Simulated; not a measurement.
## KCrF3: exchange against strain, a fit and a prediction

How does one exchange coupling of KCrF3 follow strain? One row of the series is withheld as a test of the fit.

Method: PBEsol with U = 3.5 eV on Cr d; plane-wave spin-polarised DFT, collinear, PAW, exchange couplings from one run's states; PAW set soft_1.

In doubt: couplings from runs with rigid moments are approximate, which bears on exchange couplings and what follows from them.

## Step 1: Set-up

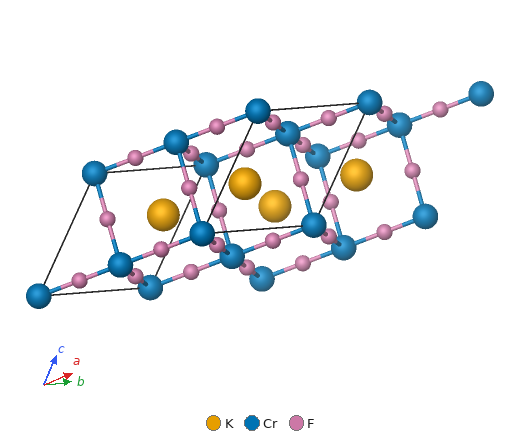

The starting structure, seen from a free direction (potassium orange, chromium blue, fluorine pink). 1×2×1 cells are drawn. Some periodic images of atoms are drawn too.

## Step 2: The reference run

Input file input.yaml:

```yaml
crystal:
  lattice:
    - [8.18722, 0.0, 0.0]
    - [4.09361, 4.09361, 0.0]
    - [4.09361, 0.0, 4.600637]
  atoms:
    - { symbol: K, position: [0.75, 0.5, 0.5] }
    - { symbol: K, position: [0.25, 0.5, 0.5] }
    - { symbol: Cr, position: [0.0, 0.0, 0.0], spin: 3.2 }
    - { symbol: Cr, position: [0.5, 0.0, 0.0], spin: -3.2 }
    - { symbol: F, position: [0.75, 0.0, 0.5] }
    - { symbol: F, position: [0.25, 0.0, 0.5] }
    - { symbol: F, position: [0.75, 0.5, 0.0] }
    - { symbol: F, position: [0.25, 0.5, 0.0] }
    - { symbol: F, position: [0.25, 0.0, 0.0] }
    - { symbol: F, position: [0.75, 0.0, 0.0] }
magnetization:
  spin_polarized: true
kpoints:
  mp_grid: { grid: [7, 7, 7] }
  band_path:
    path:
      - [0.0, 0.0, 0.0]
      - [1.0, 0.5, 0.5]
      - [1.0, 0.5, 0.75]
      - [0.5, 0.0, 0.5]
      - [0.0, 0.0, 0.0]
      - [0.0, 0.0, 0.5]
      - [0.3020675489, 0.0, 0.6510337745]
    npoints: 11
hamiltonian:
  xc: pbesol
  hubbard:
    sites: [{ species: Cr, l: d, u_eff: 3.5, starting_ns: occupation_matrices }]
    projectors: ortho-atomic
  pseudopotentials: { kind: paw, paw: { folder: soft_1 }, xc_functional: pbe }
scf:
  occupations: { method: fermi_dirac, width: 0.05 }
  lower_state_search: "off"
output:
  write_bands: true
  eigenstates:
    nscf_kmesh: { grid: [7, 7, 7] }
    top_band: c88
    exchange_couplings: { magnetic: [{ species: Cr }], moments: rigid }
checkpoint:
  read: ground.run
```

On the command line:

```sh
$ dft run input.yaml --threads 4 --pin off --max-ram 8192MiB --backend cpu --events-out ev --progress --plain --runs-dir out
```

Numbers of over 12 decimals in the logs are rounded to 6 here.

What it wrote:

```text
[...]
k-point 0 ↑: bands = [... 40 lower, 3.8119, 4.1874, 4.1874, 5.5336, 7.9190, 8.3212, 10.3645, 10.7409, ... 10 higher]
  k-point 1 ↑: bands = [... 40 lower, 3.8093, 4.2169, 4.2169, 5.5502, 7.9210, 8.5810, 10.3696, 10.7381, ... 10 higher]
  k-point 2 ↑: bands = [... 40 lower, 3.8050, 4.2778, 4.2778, 5.4855, 7.9253, 9.3015, 10.3798, 10.7598, ... 10 higher]
  k-point 39 ↓: bands = [... 40 lower, 3.9260, 4.2709, 4.3000, 5.4777, 8.2228, 10.3033, 10.3555, 10.5468, ... 10 higher]
Occupation matrices written to <dir>
[key lines of the parts left out:]
SCF converged after 18 iterations
Magnetization: 0.0000 μB (44.0000 up, 44.0000 down)
Free energy (F): -14538.202268 eV
Fermi energy:    6.789575 eV
```

It took 83 s on 4 threads of Arm Neoverse V1, shared host; peak memory 1.4 GiB.

The state is antiferromagnetic, the couplings are taken by the formula for rigid moments, and E = −Σ J_ij e_i·e_j over ordered pairs of unit vectors. The series follows the Cr–Cr pairs at 4.60 Å that are the strongest in this run. The other runs scale the cell and the atoms with it by 1 + ε, without relaxing, and converge the same order anew.

## Step 3: The series

| strain ε (%) | J (meV) | mean-field temperature (K) | largest moment (μB) | cheapest rotation on the mesh | gap |
| --- | --- | --- | --- | --- | --- |
| -4 | -5.273 | 133 | 3.04 | not negative | open |
| -2 | -3.946 | 91.5 | 3.10 | not negative | open |
| -1 | ? | ? | ? | ? | ? |
| 0 | -2.835 | 59.5 | 3.15 | not negative | open |
| +1 | -2.421 | 47.8 | 3.18 | not negative | open |
| +2 | -2.038 | 37.4 | 3.20 | not negative | open |
| +4 | -1.412 | 24.2 | 3.25 | negative | open |

The cheapest rotation is the lowest energy of a small turn of the moments; a negative one marks a state that is not the lowest by its couplings. Wanted: J at strain ε = -1 %.

## Step 4: The fit

J is a net of several terms, and no law is assured; as a first guess try a power of the distance, |J| ∝ d^(−n), a straight line of ln|J| against ln(1 + ε): ln|J| = a + b ln(1 + ε), with n = −b.

| x = ln(1 + ε) | y = ln\|J\| | x − x̄ | y − ȳ | fit |
| --- | --- | --- | --- | --- |
| -0.04082 | 1.663 | -0.0421 | 0.660 | 1.694 |
| -0.02020 | 1.373 | -0.0215 | 0.370 | 1.356 |
| 0 | 1.042 | -0.00132 | 0.0390 | 1.025 |
| 0.009950 | 0.8842 | 0.00863 | -0.119 | 0.8616 |
| 0.01980 | 0.7120 | 0.0185 | -0.291 | 0.7000 |
| 0.03922 | 0.3450 | 0.0379 | -0.658 | 0.3814 |

With x̄ = 0.001325 and ȳ = 1.003, least squares gives b = Σ(x − x̄)(y − ȳ)/Σ(x − x̄)² = -16.40 and a = ȳ − b x̄ = 1.025. At x = -0.01005 the line gives y = 1.190, so J = -3.29 meV.

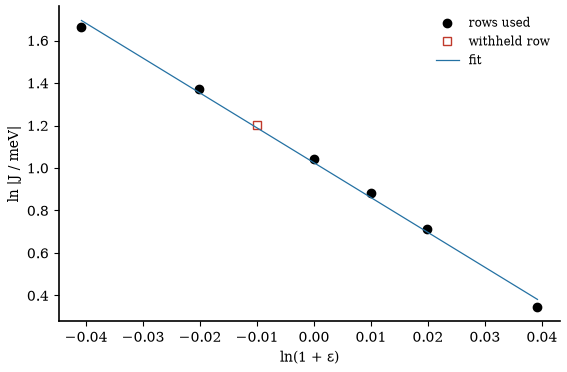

The straight-line fit, with the withheld run beside it.

## Step 5: What came out

```
J predicted by the fit                     : -3.29 meV
J of the withheld run                      : -3.33 meV
mean-field temperature of the withheld run : 73.6 K
largest moment of the withheld run         : 3.12 μB
its cheapest rotation and gap              : not negative, open
```

**Reading.** The fit predicts -3.29 meV, and the withheld run gave -3.33 meV: a miss of 1.2 %. The line holds the rows used within 4 % of J. In 1 of the 7 runs the program gave no Tyablikov temperature (state not lowest). Where the cheapest rotation is negative the state is not the lowest by its own couplings, or nearly so, and the mean-field temperature can be that of another order; the fit is made on J alone. At constrained moments the reference run gives -2.29 meV for these pairs.

What this leaves open: Leaving out the upper third of the empty bands moves the rigid couplings by up to 7.0 % in these runs, a measure of how firm the rows are. Computed site moments are counted inside spheres whose size follows the cell. Couplings at rigid moments can miss size and sign. Atoms were strained with the cell and not relaxed. Temperatures are mean-field values for classical spins, which lie above the model's own transition. Against total energies, these couplings put the other orders at 1.9 meV («antiferro q=(0,1/2,1/2) +−», self-consistent 0.96), 3.7 meV («antiferro q=(0,0,1/2) +−», self-consistent 2.5), 13 meV («antiferro q=(0,1/2,0) +−», self-consistent 8.4) and 14 meV («ferro +», self-consistent 8.9) a magnetic atom above «antiferro q=(1/2,1/2,1/2) +−» (free energies at a smearing of 0.05 eV; pairs out to 10.9 Å, the last 1 Å of which moves the sums by up to 0.013 meV; q in fractions of the reciprocal vectors of the smallest cell). The cell is a computed entry of a database, at its computed volume; whether it is the phase that this substance takes at low temperature was not checked, so the results belong to this structure alone. The program's own search for lower states was off in the run that this rests on.

[Logs and program files are shortened in this print: banners, set-up blocks, solver, clock and traceback lines can be left out without a mark of their own.]

[Logs are printed without paths, hosts, clocks, repeated set-up lines and the standing remarks that a program may print on its own settings, such as how far it seeks lower states.]

[Hosts, paths, dates, database ids (printed as entryN), source tags and the programs' standing remarks are cut or masked in the printed files.]

[Where a cell is said to come from a database of computed structures, the database is the Materials Project.]
